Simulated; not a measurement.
HCl: geometry relaxation

HCl, computed with RKS PBE0-D4/def2-TZVP.

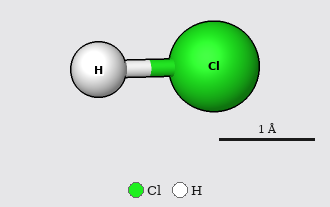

The input geometry (ball-and-stick view, seen at a tilt). Bond lengths as drawn: Cl–H 1.30 Å.

## Input file
```yaml
crystal:
  periodic: [false, false, false]
  atoms:
    - {symbol: Cl, position_ang: [-0.892242, 1.621882, 1.707158]}
    - {symbol: H, position_ang: [-0.025869, 1.064552, 2.495808]}
basis:
  gaussian: {orbitals: def2-TZVP}
hamiltonian: {xc: pbe0, dispersion: d4}
relax: {f_tol: 0.005, max_steps: 200}
```

Command:
```bash
dft run in.yaml --threads 8 --pin off --events-out ev --progress --plain --max-ram 19148MiB
```

## The program's output
```
Functional definition: PBE0
  name "PBE0"
  cite "Adamo & Barone, J. Chem. Phys. 110, 6158 (1999) doi:10.1063/1.478522"
  cite "Perdew, Burke & Ernzerhof, Phys. Rev. Lett. 77, 3865 (1996) doi:10.1103/PhysRevLett.77.3865"
  parent pbe
  parameter a = 0.25
  parameter kappa = 0.804
  parameter beta = 0.06672455060314922
  exchange = (1 - a)*pbe_x(kappa = kappa, mu = beta*pi^2/3) + a*exact_x
  correlation = pbe_c(beta = beta)
312 factors; their error is unknown
mean field evaluation 1: about -12535.0524 eV, gradient 9.4e0 eV
mean field evaluation 2: about -12535.1296 eV, gradient 8.8e0 eV
mean field evaluation 4: about -12535.2724 eV, gradient 2.3e-1 eV
mean field evaluation 8: about -12535.3111 eV, gradient 6.0e-4 eV
mean field -12535.31108186 eV, -460.6641855194 hartree, gradient 4.2e-5 eV, S^2 0.000000; 0 other end points of the search recorded, 0 dependent functions left out
the calculation of the forces begins
reference -12535.31109730 eV, -460.6641860869 hartree; 9, 9 occupied and 34, 34 virtual orbitals, 312 factors
relax step   1: F+E_penalty+E_count = -12535.31567420 eV  Δ(F+E_penalty+E_count) = +0.000e0 eV  max|allowed force component| = 3.805e-1 eV/Å  Δτ_max = 0.0000 Å  (20 SCF iters, accepted)
these checks for a lower state are left out or cut short: starts, cluster_reference, orbital_swaps, neighbouring_geometries, increment
312 factors; their error is unknown
mean field evaluation 16: about -12535.3156 eV, gradient 9.3e-6 eV
mean field -12535.31559045 eV, -460.6643512071 hartree, gradient 9.6e-6 eV, S^2 0.000000; 0 other end points of the search recorded, 0 dependent functions left out
the calculation of the forces begins
reference -12535.31560584 eV, -460.6643517723 hartree; 9, 9 occupied and 34, 34 virtual orbitals, 312 factors
relax step   2: F+E_penalty+E_count = -12535.32017415 eV  Δ(F+E_penalty+E_count) = -4.500e-3 eV  max|allowed force component| = 1.557e-1 eV/Å  Δτ_max = 0.0056 Å  (25 SCF iters, accepted)
these checks for a lower state are left out or cut short: starts, cluster_reference, orbital_swaps, neighbouring_geometries, increment
312 factors; their error is unknown
mean field -12535.31645778 eV, -460.6643830808 hartree, gradient 1.0e-5 eV, S^2 0.000000; 0 other end points of the search recorded, 0 dependent functions left out
the calculation of the forces begins
reference -12535.31647312 eV, -460.6643836446 hartree; 9, 9 occupied and 34, 34 virtual orbitals, 312 factors
relax step   3: F+E_penalty+E_count = -12535.32103551 eV  Δ(F+E_penalty+E_count) = -8.614e-4 eV  max|allowed force component| = 4.816e-3 eV/Å  Δτ_max = 0.0038 Å  (25 SCF iters, accepted)
312 factors; their error is unknown
mean field evaluation 32: about -12535.1429 eV, gradient 8.7e0 eV
```

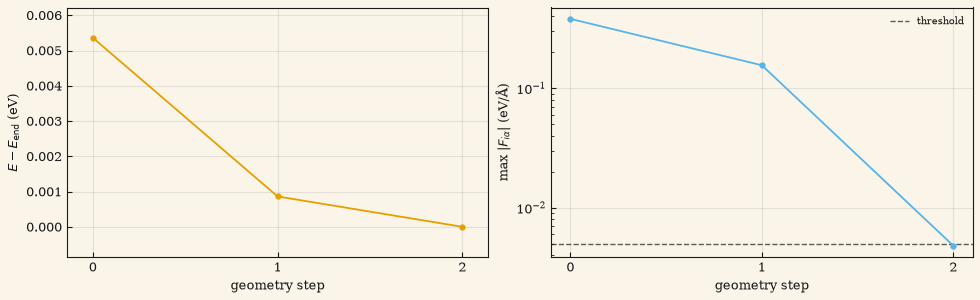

Progress of the relaxation, step by step (the first geometry is step 0 here and step 1 in the log). The largest moves after the best rigid fit, 0.009 Å, are those of Cl1 and H2. Largest moves by element: Cl 0.009 Å, H 0.009 Å. Among the contacts that change: Cl1–H2 1.297 → 1.279 Å. After 2 geometry steps the energy has fallen by 0.005 eV. The largest force component goes from 0.38 to 0.0048 eV/Å. (Atoms are counted from 1 in the order of the input.)

```
mean field -12535.31645778 eV, -460.6643830808 hartree, gradient 1.0e-5 eV, S^2 0.000000; 1 other end points of the search recorded, 0 dependent functions left out
the calculation of the forces begins
reference -12535.31647312 eV, -460.6643836446 hartree; 9, 9 occupied and 34, 34 virtual orbitals, 312 factors
Total energy: -12535.32105086 eV, -460.6645518731 hartree
Atom 0 at    -0.885988     1.617859     1.712851 Å, force    -0.004816     0.003098    -0.004384 eV/Å
Atom 1 at    -0.032123     1.068575     2.490115 Å, force     0.004816    -0.003098     0.004384 eV/Å
Dipole moment:     0.175340    -0.112794     0.159610 e Å
```

## Trajectory as extended XYZ (Å, eV, eV/Å), 3 frames, from step=1 to step=3
```
2
Properties=species:S:1:pos:R:3:forces:R:3 step=1 energy=-12535.31567
Cl   -0.8922    1.6219    1.7072    0.3805  -0.2448   0.3464
H    -0.0259    1.0646    2.4958   -0.3805   0.2448  -0.3464
2
Properties=species:S:1:pos:R:3:forces:R:3 step=2 energy=-12535.32017
Cl   -0.8885    1.6195    1.7106    0.1557  -0.1002   0.1417
H    -0.0296    1.0669    2.4924   -0.1557   0.1002  -0.1417
2
Properties=species:S:1:pos:R:3:forces:R:3 step=3 energy=-12535.32104
Cl   -0.8860    1.6179    1.7129   -0.0048   0.0031  -0.0044
H    -0.0321    1.0686    2.4901    0.0048  -0.0031   0.0044
```

## Summary

- outcome: converged
- total energy: −12535.3211 eV
- mean-field energy: −12535.3165 eV
- dispersion energy: −0.0046 eV
- SCF solution under orbital rotations: stable
- largest force (length of the vector) at the end: 0.007 eV/Å
- dipole moment: 1.26 D
- hardware: 8 threads of Intel Xeon, 31 GiB of memory available, shared host
- peak memory: 0.55 GiB

Time and hardware: the PBE0-D4/def2-TZVP relaxation behind this (2 atoms in its input) needed 0.35 s (wall time) on 8 threads of Intel Xeon Platinum 8488C. The machine was shared, so the time is rough. The program was a development build.
